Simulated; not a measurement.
# Charge states of O_i in In₆TeO₁₂

An O interstitial, placed in a void with 6 neighbours (O_i) in In₆TeO₁₂ (R3̄), in a supercell of 57 atoms. The total energies were computed with LDA. Formation energies are given with chemical potentials of the pure elements. For O this is the O-rich limit, where the defect costs the least; other conditions shift all charge states alike. The solid line is the lowest formation energy, dotted lines continue each charge state, and the slope is the charge.

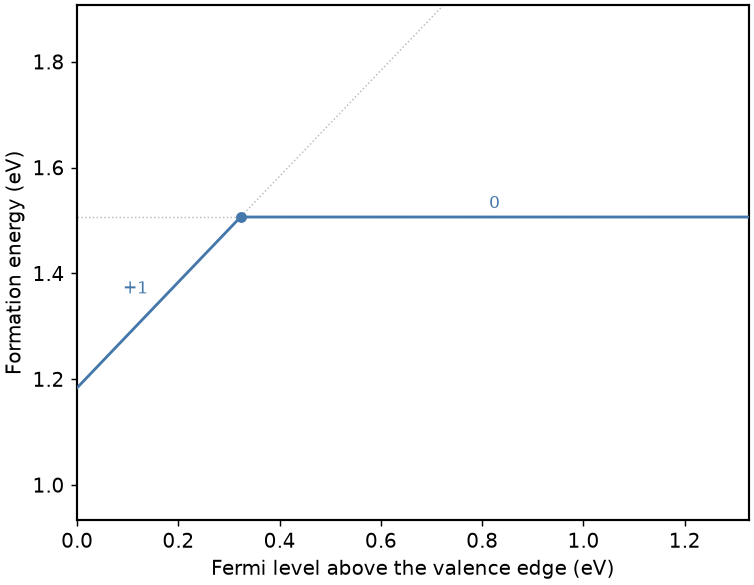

From the valence edge to the conduction edge the lowest charge state goes +1 → 0. The transition level is ε(+1/0) = 0.32 eV above the valence edge.

| charge state | formation energy at the valence edge (eV) | at the conduction edge (eV) |
| --- | --- | --- |
| +1 | 1.18 | 2.51 |
| 0 | 1.51 | 1.51 |
| −1 | 3.54 | 2.21 |
| −2 | 4.62 | 1.97 |

Charge states from +1 to −2 were run. Only this site was run; in some charge states another one may be lower. Charged states carry corrections for the periodic images and the potential's zero, of up to 0.25 eV. LDA gives a gap of 1.33 eV, probably less than the measured one, and it can misplace deep levels by several tenths of an eV. Whether In₆TeO₁₂ takes this structure at room conditions isn't tested here.

Wall times in the study that this comes from, which may hold more runs than are used here, all on 4 threads of Arm Neoverse V2, shared host:

| run | level | formula | atoms | charge | k-mesh | cutoff | runs | wall time |
| --- | --- | --- | --- | --- | --- | --- | --- | --- |
| cell relaxation | LDA | In6TeO12 | 19 | 0 | 5×5×5 | 420 eV | 1 | 77 s |
| DFPT phonons | LDA | In6TeO12 | 19 | 0 | 4×4×4 | 420 eV | 1 | 19 min |
| relaxation of atoms | LDA | In18Te3O37 | 58 | -2 to 0 | 1×1×1 | 420 eV | 2 | 64 to 75 s each |
| relaxation of atoms | LDA, spin-polarised | In18Te3O37 | 58 | -2 to +1 | 1×1×1 | 420 eV | 4 | 76 s to 2.8 min each |
| relaxation of atoms | LDA | In6TeO12 | 57 | 0 | 1×1×1 | 420 eV | 1 | 29 s |
| SCF | LDA | In18Te3O37 | 58 | -2 to 0 | 1×1×1 | 420 eV | 2 | 8.2 to 9.8 s each |
| SCF and fields at the nuclei | LDA, spin-polarised | In18Te3O37 | 58 | -2 to +1 | 1×1×1 | 420 eV | 4 | 24 to 27 s each |
| SCF | LDA | In6TeO12 | 57 | 0 | 1×1×1 | 420 eV | 1 | 9.7 s |
| place-levels (post-processing) | LDA | In18Te3O37 | 58 | 0 | – | – | 1 | 0.4 s |

Each time is that of one step. Some steps read the files of earlier runs, which need not all be listed here.
